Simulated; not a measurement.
# Run report: C3H3N, single-point calculation

C3H3N, computed with RHF/STO-3G.

The geometry is one partner of a complex, in the basis of both. The input adds 2 ghost centres (basis functions without nuclei or electrons, not drawn) at the places of a partner molecule, so the energy is that in the basis of the pair. The geometry comes from this level: PBE0-D4/def2-TZVPD.

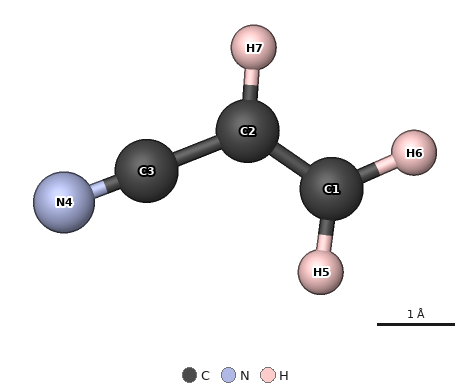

*The structure as given in the input (ball-and-stick view, seen at a tilt; atoms are numbered from 1 in the order of the input).*

Input file:
```yaml
crystal:
  periodic: [false, false, false]
  atoms:
    - {symbol: C, position_ang: [0.496672, 0.323353, 0.125625]}
    - {symbol: C, position_ang: [-0.448079, -0.503060, 0.593254]}
    - {symbol: C, position_ang: [-0.505888, -0.971340, 1.934784]}
    - {symbol: N, position_ang: [-0.565641, -1.360337, 3.022801]}
    - {symbol: H, position_ang: [1.264304, 0.650254, 0.829276]}
    - {symbol: H, position_ang: [0.510073, 0.685565, -0.994865]}
    - {symbol: H, position_ang: [-1.240301, -0.863398, -0.060695]}
basis:
  gaussian:
    orbitals: STO-3G
    ghost_atoms:
      - {symbol: O, position_ang: [0.587485, 1.192119, -2.435930]}
      - {symbol: H, position_ang: [-0.098825, 0.846844, -3.014248]}
hamiltonian: {xc: hf}
```

Launch command:
```bash
dft run in.yaml --threads 4 --pin off --events-out ev --progress --plain --max-ram 9574MiB
```

Log:
```
Functional definition: HF
  name "HF"
  cite "Fock, Z. Phys. 61, 126 (1930) doi:10.1007/BF01340294"
  parent pbe
  exchange = exact_x
  correlation = 0
377 factors; integrals over basis functions are off by at most 2.5e-3 eV
mean field evaluation 1: about -4557.5347 eV, gradient 3.4e1 eV
mean field evaluation 2: about -4557.6016 eV, gradient 3.4e1 eV
mean field evaluation 4: about -4561.0712 eV, gradient 2.6e0 eV
mean field evaluation 8: about -4561.1023 eV, gradient 2.1e-4 eV
mean field -4561.10233703 eV, -167.6174192597 hartree, gradient 2.1e-5 eV, S^2 0.000000; 0 other end points of the search recorded, 0 dependent functions left out
reference -4561.10233703 eV, -167.6174192597 hartree; 14, 14 occupied and 15, 15 virtual orbitals, 377 factors
Total energy: -4561.10233703 eV, -167.6174192597 hartree
```

Summary:

| quantity | value |
| --- | --- |
| outcome | converged |
| total energy | −4561.1023 eV |
| SCF solution under orbital rotations | stable |
| hardware | 4 threads of Arm Neoverse V1, 23 GiB of memory available, shared host |
| peak memory | 0.48 GiB |

The run behind this (7 atoms in its input) took 0.1 s of wall time on 4 threads of Arm Neoverse V1. The machine was shared with other jobs. The program was a development build.
